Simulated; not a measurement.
# The substitutional impurity Cr_Ga in GaN (F-43m) at charge −1, part 2 of 2

How does the lattice of GaN (F-43m) respond to Cr_Ga at charge −1, and which states lie at the filling edge? The model is a cell of 54 host atoms with 1 Ga taken out and 1 Cr put in.

Plane-wave PAW DFT, r2SCAN; relaxation and single points of a defect supercell at fixed charge in a uniform background.

So far: Starting point; Relaxing the atoms, r2SCAN.

## (2) Relaxing the atoms, r2SCAN (continued)

Level of this step: plane-wave PAW DFT, r2SCAN; relaxation of all atoms of a defect supercell at fixed charge in a uniform background; PAW set soft_1.

The steps of the relaxation:

| step | energy less that of the first step (eV) | largest force component (eV/Å) |
| --- | --- | --- |
| 1 | 0.0000 | 1.7813 |
| 2 | -0.9940 | 0.9274 |
| 3 | -1.0654 | 2.6280 |
| 4 | -1.3375 | 0.5713 |
| 5 | -1.3609 | 0.2427 |
| 6 | -1.3625 | 0.4697 |
| 7 | -1.3844 | 0.0435 |
| 8 | -1.3854 | 0.0389 |
| 9 | -1.3848 | 0.1179 |
| 10 | -1.3863 | 0.0252 |
| 11 | -1.3868 | 0.0331 |
| 12 | -1.3870 | 0.0095 |
| 13 | -1.3870 | 0.0095 |
| 14 | -1.3870 | 0.0037 |

Relaxation step 9 was tried and not accepted.

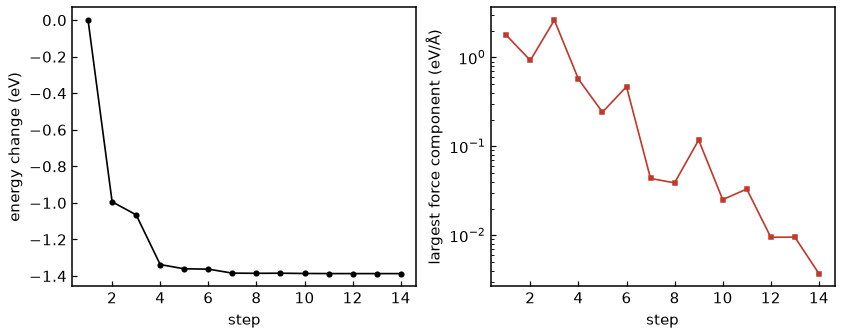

Energy and largest force along the relaxation.

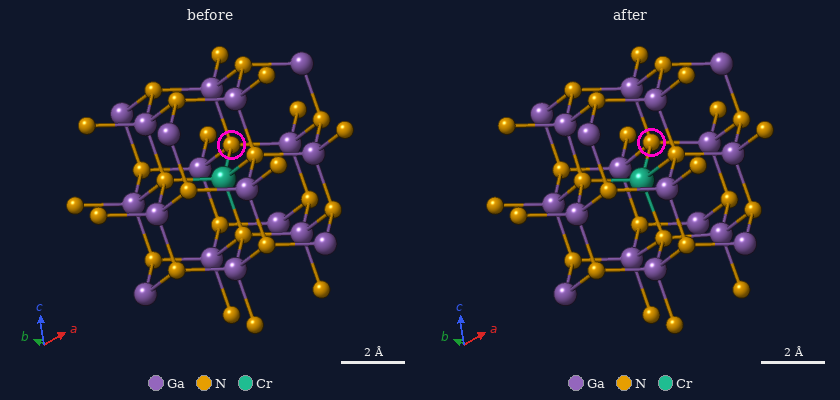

Before and after: the atoms that start within 5 Å of the centre. N36, which moves most, is ringed if it is among them.

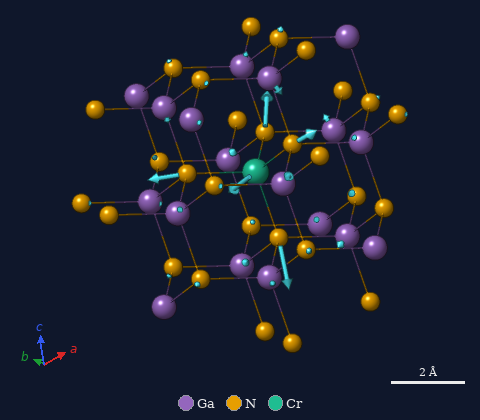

Displacements in the relaxation from the typed sites near the centre, exaggerated, the mean shift taken out; the longest in the cell stands for 0.11 Å.

The atoms that moved most (Å, from the sites as typed, ahead of the random displacement, the mean shift of all atoms taken out):

| atom | dx | dy | dz | length |
| --- | --- | --- | --- | --- |
| N36 | 0.071 | 0.076 | 0.036 | 0.111 |
| N34 | -0.069 | -0.075 | 0.033 | 0.107 |
| Cr35 | 0.055 | -0.057 | 0.054 | 0.095 |
| N18 | 0.045 | -0.052 | -0.031 | 0.076 |
| N30 | -0.040 | 0.045 | -0.022 | 0.064 |
| Ga29 | 0.011 | 0.020 | 0.021 | 0.031 |
| Ga25 | -0.017 | -0.008 | 0.019 | 0.027 |
| Ga51 | -0.005 | -0.018 | -0.012 | 0.023 |

The largest force component ends at 0.0037 eV/Å, within the tolerance of 0.02 eV/Å. The energy fell by 1.39 eV, counted from the randomly displaced start.

Neighbours of Cr35 at the end:

| atom | distance (Å) |
| --- | --- |
| N18 | 1.990 |
| N34 | 2.020 |
| N36 | 2.027 |
| N30 | 2.104 |
| Ga23 | 3.088 |
| Ga21 | 3.090 |
| Ga5 | 3.098 |
| Ga13 | 3.169 |
| Ga17 | 3.171 |
| Ga51 | 3.178 |
| Ga53 | 3.183 |
| Ga33 | 3.190 |
| Ga31 | 3.194 |

## (3) Levels and charges at this geometry

This run also reports how far each state near the gap is spread, and the spin density at the nuclei.

The input, qm1_M4.point/input.yaml:

```yaml
crystal:
  checkpoint: "../qm1_M4.relax.run"
  host: checkpoint
total_charge: -1
basis:
  ecutwfc: 500
  xc_grid: 2
hamiltonian:
  xc: r2scan
  pseudopotentials: { kind: paw, paw: { folder: soft_1 } }
kpoints:
  mp_grid: { grid: [2, 2, 2], shift: [0.5, 0.5, 0.5] }
magnetization:
  spin_polarized: true
  initial_magnetization: 4
  spin_locking: { lock_magnetization: hard }
scf:
  occupations: { method: fermi_dirac, width: 0.01 }
  max_iter: 100
output:
  forces: true
  eigenvalues: true
  charged_corrections:
    epsilon: 6.0
    static_epsilon: 10.56
    defect_position: [0.333333, 0.666667, 0.666667]
  eigenstates: { localisation: true }
  populations: true
  efg: {}
  band_densities: [{ bands: [v1, v1] }, { bands: [c1, c1] }]
  write_density: true
  write_potential: true
  volumetric_format: npy
checkpoint:
  read: "../qm1_M4.relax.run"
  write: "../qm1_M4.point.run"
  compress: false
  write_wavefunctions: false
  write_every: 100000
```

The run is started by

```console
$ dft run input.yaml --threads 4 --pin off --max-ram 15073MiB --backend cpu --events-out ev --progress --plain --runs-dir out
```

Numbers of over 12 decimals in the logs are rounded to 6 here.

What it wrote:

```text
[...]
crystal.checkpoint: the structure is that of <dir>, a `relax` run, at its step 14: its result, under r2scan at a charge of -1 e; 54 atoms read, 1 with a starting moment; crystal.structure_sha256 for this input is
[...]
Crystal: 54 atoms, lattice volume = 614.353 Å³
Basis set: ecut = 500 eV, 15593 PW (Γ), exchange–correlation on 144×144×144 points (8 copies of the dense FFT grid, shifted against one another)
Bands: 300, of which v1, the nominal top of the filled ones, is band 244 counted from 1 (243 counted from 0)
Symmetry: 1 space group operations
[...]
k-points: 4 of 8 (time reversal used)
[...]
Stability of the state it starts from, as read at its close in the collinear treatment: not read, because the mixer in use, unlike msr1, does not test its closes by its own steps (another_mixer); its run was given moments
Starting moments: Σ|m| = 4 μB on 1 of 54 sites; this step starts from the density that it was given
[...]
SCF iter   2: F=-112341.209277 eV  HF=-112341.209277 eV  |F-HF|=7.20e-8  |Δ(HF+E_count)|=   3.81e-8  Δρ=3.80e-6 (↑3.80e-6 ↓2.30e-6)  dr2=9.62e-8  dr2_τ=1.18e-9  dr2_m=3.57e-9  M=4.000 μB ∫|m|=4.196 μB  ethr=2.03e-11  ⟨swp⟩=6.1  Hψ=11430  notcnv=0
SCF 1 converged in 2 iterations: F = -112341.209277 eV  dr2 = 9.62e-8
[...]
this state was not tested for a lower state beside it, because the mixer in use, unlike msr1, does not test its closes by its own steps (another_mixer; see scf.mixing.algorithm and scf.lower_state_search)
SCF converged after 2 iterations
Magnetization: 4.0000 μB (246.0000 up, 242.0000 down)
Absolute magnetization: 4.1982 μB (∫|ρ↑−ρ↓|, with the PAW one-centre terms)
[...]
Per-site moments (μB) at R_I (Å): [(0.000428949, 0.801810), (0.00129968, 0.803997), (0.000410464, 0.801917), [... 51 left out ...]
Free energy (F): -112341.209277 eV
[...]
Internal energy: -112341.209277 eV  (E = F + TS)
E sigma→0 (E₀):  -112341.209277 eV
Fermi energy:    12.204996 (↑ 12.220967, ↓ 10.868368) eV
[...]
--- Forces (eV/Å), atoms counted from 1 ---
  atom   1  Ga     0.00014687    -0.00001096     0.00025476
  atom   2  N     -0.00000523     0.00025788     0.00027655
  [... 10 atoms left out ...]
  atom  13  Ga    -0.00177035    -0.00003727     0.00066552
  [... 4 atoms left out ...]
  atom  18  N      0.00244561     0.00260150    -0.00045082
  [... 2 atoms left out ...]
  atom  21  Ga     0.00085292     0.00018692    -0.00032812
  [... 1 atom left out ...]
  atom  23  Ga    -0.00021925    -0.00098233     0.00010522
  [... 1 atom left out ...]
  atom  25  Ga    -0.00070816    -0.00153994     0.00022175
  [... 3 atoms left out ...]
  atom  29  Ga     0.00053987     0.00076123     0.00047855
  atom  30  N     -0.00023088    -0.00027039     0.00169498
  [... 3 atoms left out ...]
  atom  34  N     -0.00123177     0.00192823    -0.00033277
  atom  35  Cr     0.00174916    -0.00328334     0.00192835
  atom  36  N     -0.00198143    -0.00129201    -0.00355400
  [... 18 atoms left out ...]
  max |Σ_I F_I| component: 4.32e-3 eV/Å
--- PAW observables at the nuclei: V_zz in 10²¹ V/m², potentials from the cell's mean, atoms counted from 1 ---
  [... 24 lines on atoms farther from the defect left out ...]
  atom  13  Ga V_zz =    -1.816943   η = 0.2574   by run symmetry: allowed
            electrostatic potential = -4135.253069 V   contact ρ = 191345.798363 e/Å³   contact ρ_s (e/Å³): all electrons +0.729047, valence +0.714418
  [... 8 lines on atoms farther from the defect left out ...]
  atom  18  N  V_zz =    -2.191585   η = 0.0204   by run symmetry: allowed
[...]
atom  21  Ga V_zz =    -2.304022   η = 0.5035   by run symmetry: allowed
[...]
atom  23  Ga V_zz =    -2.395575   η = 0.4944   by run symmetry: allowed
[...]
atom  25  Ga V_zz =    -2.785267   η = 0.5013   by run symmetry: allowed
[...]
atom  29  Ga V_zz =    -2.749292   η = 0.4881   by run symmetry: allowed
[...]
atom  30  N  V_zz =    -3.276041   η = 0.1537   by run symmetry: allowed
[...]
atom  34  N  V_zz =    -3.393959   η = 0.2584   by run symmetry: allowed
[...]
atom  35  Cr V_zz =    +9.432671   η = 0.5243   by run symmetry: allowed
[...]
atom  36  N  V_zz =    -3.493085   η = 0.2588   by run symmetry: allowed
[...]
--- Charged-cell corrections in eV (Makov–Payne, q = -1.000 e, ε = 6.000 of the electrons, 10.560 with the ions) ---
[...]
E_corr1          = +0.407697  (monopole, q²α_M/2εL)
  F Makov-Payne    = n/a  (the rows are of the electrons' constant alone; dft place-levels tells what screens the charge)
[...]
--- Band table (eV; the first three rows and the last of 8) ---
[...]
[... further k-points left out ...]
--- Löwdin populations: 54 sites ---
  site symbol       q [e]    m [muB]
     0     Ga     12.1779     0.0014
     1      N      5.8148     0.0015
  [... 10 atoms left out ...]
    12     Ga     12.1936     0.0172
  [... 4 atoms left out ...]
    17      N      5.8211    -0.0322
  [... 2 atoms left out ...]
    20     Ga     12.2013     0.0267
  [... 1 atom left out ...]
    22     Ga     12.2026     0.0276
  [... 1 atom left out ...]
    24     Ga     12.1966     0.0158
  [... 3 atoms left out ...]
    28     Ga     12.1968     0.0170
    29      N      5.8860     0.0460
  [... 3 atoms left out ...]
    33      N      5.8662     0.0145
    34     Cr     12.9798     3.5050
    35      N      5.8737     0.0225
  [... 18 atoms left out ...]
  spilling = 0.001867 (of n_electrons = 488.000000)
--- Band densities, each state counted as filled ---
  window                                       electrons  max residual (eV)  cut levels
  bands: [v1, v1]                    1.000000 + 1.000000             5.7e-5           0
  bands: [c1, c1]                    1.000000 + 1.000000             4.2e-5           0
```

Elapsed: 2.2 min, on 4 threads of Arm Neoverse V1, shared host; peak memory 4.9 GiB; 8.1 min of CPU time.

States next to the filling edge at the first k-point, on the run's own zero (eigenstates.tsv). The participation number counts the atoms that a state is spread over, of 54; bands count from 0.

| spin | band | energy (eV) | occupation | participation | largest share on | share |
| --- | --- | --- | --- | --- | --- | --- |
| down | 236 | 8.756 | 1.00 | 26.7 | N34 | 0.08 |
| down | 237 | 8.795 | 1.00 | 16.0 | N36 | 0.17 |
| down | 238 | 8.950 | 1.00 | 33.7 | N54 | 0.05 |
| down | 239 | 8.977 | 1.00 | 28.7 | N30 | 0.09 |
| down | 240 | 9.352 | 1.00 | 35.2 | N24 | 0.04 |
| down | 241 | 9.376 | 1.00 | 35.5 | N24 | 0.04 |
| down | 242 | 12.360 | 0.00 | 52.6 | N10 | 0.02 |
| down | 243 | 13.847 | 0.00 | 11.2 | Cr35 | 0.28 |
| down | 244 | 13.982 | 0.00 | 35.3 | Cr35 | 0.11 |
| down | 245 | 14.050 | 0.00 | 38.1 | Cr35 | 0.10 |
| down | 246 | 14.157 | 0.00 | 49.5 | N10 | 0.03 |
| up | 240 | 9.296 | 1.00 | 33.0 | N44 | 0.04 |
| up | 241 | 9.310 | 1.00 | 33.6 | N2 | 0.04 |
| up | 242 | 10.621 | 1.00 | 1.7 | Cr35 | 0.75 |
| up | 243 | 10.870 | 1.00 | 1.6 | Cr35 | 0.78 |
| up | 244 | 11.863 | 1.00 | 3.1 | Cr35 | 0.56 |
| up | 245 | 12.051 | 1.00 | 3.0 | Cr35 | 0.56 |
| up | 246 | 12.391 | 0.00 | 35.7 | Cr35 | 0.11 |
| up | 247 | 12.696 | 0.00 | 2.7 | Cr35 | 0.59 |
| up | 248 | 14.108 | 0.00 | 52.8 | N46 | 0.02 |
| up | 249 | 14.186 | 0.00 | 48.0 | Ga9 | 0.03 |
| up | 250 | 14.209 | 0.00 | 49.4 | Ga43 | 0.03 |

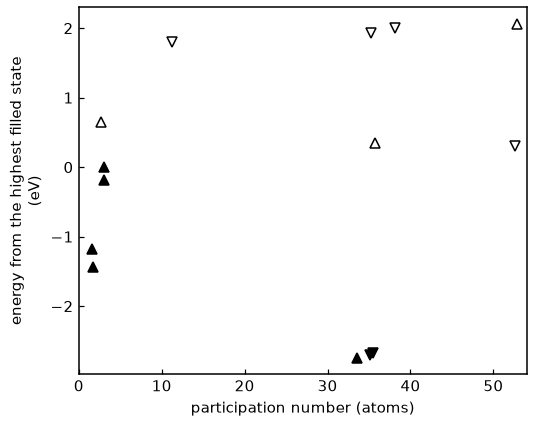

States next to the filling edge at the first k-point: energy against spread. Filled marks are occupied, open marks empty; triangles up and down are the spins.

Under r2SCAN at the first k-point of a 2×2×2 shifted mesh, the highest filled state is spin up, spread over 3 of 54 atoms, and the lowest empty one, 0.31 eV above it, is spin down, spread over 53 of 54 atoms.

Löwdin populations of the atoms near the centre, and their excess over far atoms of the same element, which can also hold differences between inequivalent host sites (the log counts sites from 0):

| atom | distance from the centre (Å) | electrons | excess |
| --- | --- | --- | --- |
| Cr35 | 0.09 | 12.980 | - |
| N30 | 2.01 | 5.886 | 0.068 |
| N18 | 2.02 | 5.821 | 0.003 |
| N36 | 2.05 | 5.874 | 0.056 |
| N34 | 2.05 | 5.866 | 0.049 |
| Ga23 | 3.16 | 12.203 | 0.025 |
| Ga25 | 3.16 | 12.197 | 0.019 |
| Ga29 | 3.16 | 12.197 | 0.019 |

The largest moments in the atoms' spheres: Cr35 2.77, N30 0.02, N18 -0.02, N32 0.01, N24 0.01, N20 0.01 μB.

Isotropic hyperfine couplings from the contact spin densities (Fermi contact term with core polarisation, no dipolar part), the largest:

| atom | isotope | distance from the centre (Å) | contact spin density (e/Å³) | A (MHz) |
| --- | --- | --- | --- | --- |
| Ga17 | 69Ga | 3.18 | 0.791 | 31.5 |
| Ga13 | 69Ga | 3.17 | 0.729 | 29.1 |
| Ga33 | 69Ga | 3.19 | 0.677 | 27.0 |
| Ga31 | 69Ga | 3.19 | 0.596 | 23.8 |
| Ga5 | 69Ga | 3.18 | 0.539 | 21.5 |
| Ga29 | 69Ga | 3.16 | 0.538 | 21.4 |
| Ga25 | 69Ga | 3.16 | 0.469 | 18.7 |
| Ga21 | 69Ga | 3.17 | 0.400 | 15.9 |
| Ga51 | 69Ga | 3.18 | 0.399 | 15.9 |
| Ga23 | 69Ga | 3.16 | 0.398 | 15.8 |

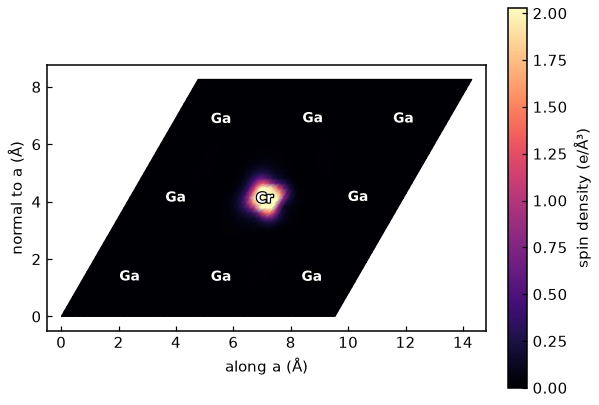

Spin density in the ac plane at fractional y = 0.667, through the centre, with atoms of Ga and Cr within 0.45 Å of it.

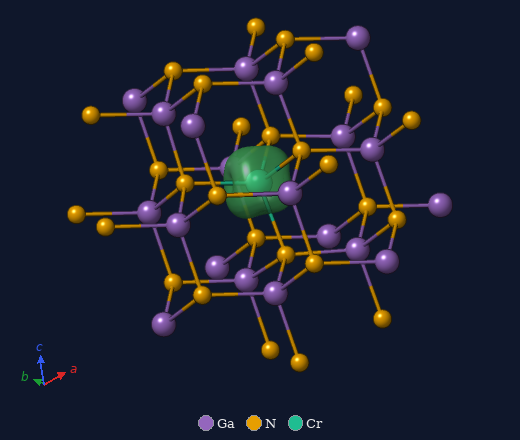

Surface of spin density = 0.16 e/Å³, which holds about 70 % of the integral of its size. Atoms within 5.5 Å of the centre are drawn.

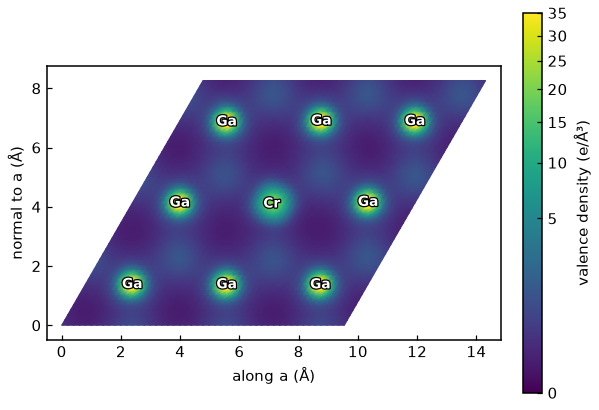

Valence density in the ac plane at fractional y = 0.667, through the centre, with atoms of Ga and Cr within 0.45 Å of it. It is the smooth field of the valence electrons, not physical close to the nuclei. The colour scale is stretched toward low values.

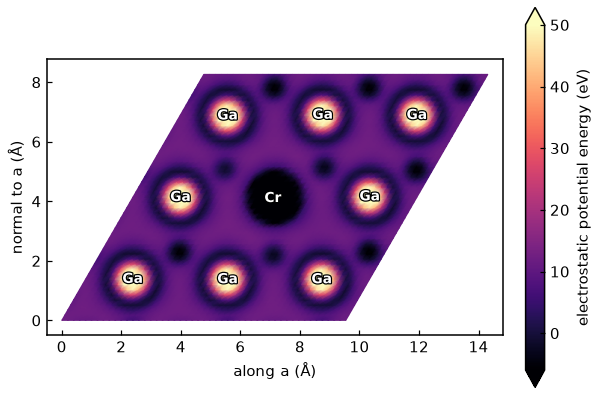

Electrostatic potential energy in the ac plane at fractional y = 0.667, through the centre, with atoms of Ga and Cr within 0.45 Å of it. With pseudopotentials it is smooth inside the atoms' cores, unlike the true potential.

From the caveats of place-levels on the r2SCAN run of this state at a 2×2×2 shifted mesh, each cut to its opening words:

- charge −1 (4 μB): a band-filling correction moves a carrier to the host's band edge, which changes its energy by -0.515 eV
- charge −1 (4 μB): its alignment with the host at atomic sites is doubtful: the mean over the far sites moves by +0.1373 eV from their farther parts to their nearer, more than [...]
- charge −1 (4 μB): flagged: stability check not made

## (4) Summary of results

* charge: −1
* total moment: 4.00 μB, locked in the input
* energy gained in the first finished relaxation of this state as set up: 1.39 eV, from the randomly displaced start
* largest displacement from the ideal sites: 0.11 Å
* neighbours of Cr35: N 1.99, N 2.02, N 2.03, N 2.10, Ga 3.09, Ga 3.09, Ga 3.10 Å
* move of Cr35 off its site: 0.10 Å
* highest filled state at the first k-point: spin up, spread over 3 of 54 atoms
* lowest empty state at the first k-point: 0.31 eV above it, spin down, spread over 53 of 54 atoms
* largest moment in an atom's sphere: 2.77 μB on Cr35

**Reading.** At charge −1 the cell relaxes by 1.39 eV from its start (a figure that depends in part on that start) in its first finished relaxation; after the last one (r2SCAN) atoms stand up to 0.11 Å from the ideal sites; at the first k-point the highest filled state is spread over 3 of 54 atoms and the lowest empty one lies 0.31 eV above it. place-levels (r2SCAN) holds charge −1 at 4 μB (lowest) and 0 μB (1.61 eV over the lowest), and puts (0/−1) at 2.21 eV (with band filling) above the valence top, with a gap of 2.17 eV. The energy fell by 1.387 eV from the randomly displaced start; against the sites as typed, N36 ends farthest off, by 0.11 Å, once the mean shift is taken out. Against a neutral run at the same places, place-levels reads the difference in charge as narrow (1.22 Å where it is widest against the cell, wide from 1.35 Å); the carrier so read can be that of either run. Under r2SCAN at a 2×2×2 shifted mesh, the place-levels run that reads this state adds a band-filling term of -0.51 eV, which it does where it finds carriers beyond a band edge of the host. Keep in mind: r2SCAN makes the gap too small and tends to spread out bound carriers.

[Logs are printed without paths, hosts, clocks, repeated set-up lines and the standing remarks that a program may print on its own settings, such as how far it seeks lower states.]

[Hosts, paths, dates, database ids (printed as entryN), source tags and the programs' standing remarks are cut or masked in the printed files.]

[A defect's name tells the site on which it was built; relaxed atoms can leave that site.]

[For some hosts the program warned that the k-mesh of the response run may be too coarse for force constants and the static dielectric constant; such warnings are not shown here.]
